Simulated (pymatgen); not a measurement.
# TiAl₂ seen with X-rays and with neutrons

TiAl₂ (space group I4₁/amd, No. 141), with a = 3.949 Å and c = 24.153 Å (computed by DFT). The two patterns below are simulations from the same structure, for Mo Kα₁ radiation (0.7093 Å) and neutrons of 1.1545 Å (without magnetic scattering). The axis d doesn’t depend on the wavelength, so lines of the same planes stand at the same place.

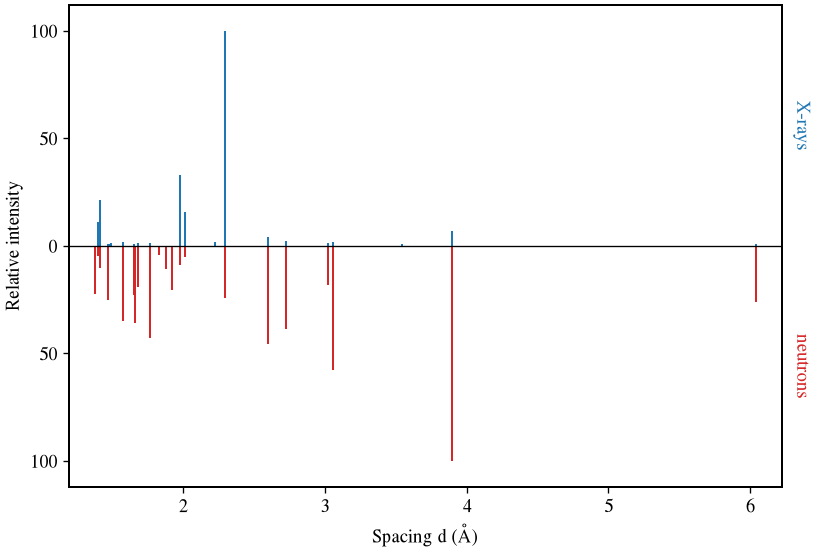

In the range that both cover, (116) (d = 2.294 Å) is the strongest line with X-rays and (101) (d = 3.897 Å) with neutrons. (101) goes from 7 % with X-rays to 100 % with neutrons. (116) goes from 100 % with X-rays to 24 % with neutrons. X-rays scatter from electrons, so Ti with 22 of them outweighs Al with 13, and the atoms' scattering falls off towards small d. Neutrons scatter from nuclei, without such a fall-off, and with scattering lengths that have nothing to do with the number of electrons: −3.4 fm for Ti and 3.4 fm for Al. The negative sign of Ti means a phase opposite to that of the other nuclei. Both patterns are scaled to their strongest line in the range shown; lines under about 2 % are missing. The structure is taken as given: this run doesn't tell whether it is the form that the compound takes at room conditions.

Wall times of the underlying runs (pymatgen, TiAl2), all on 1 thread of Arm Neoverse V1, shared host:

| run | wall time |
| --- | --- |
| X-ray powder pattern | 1.4 s |
| neutron powder pattern | 1.4 s |
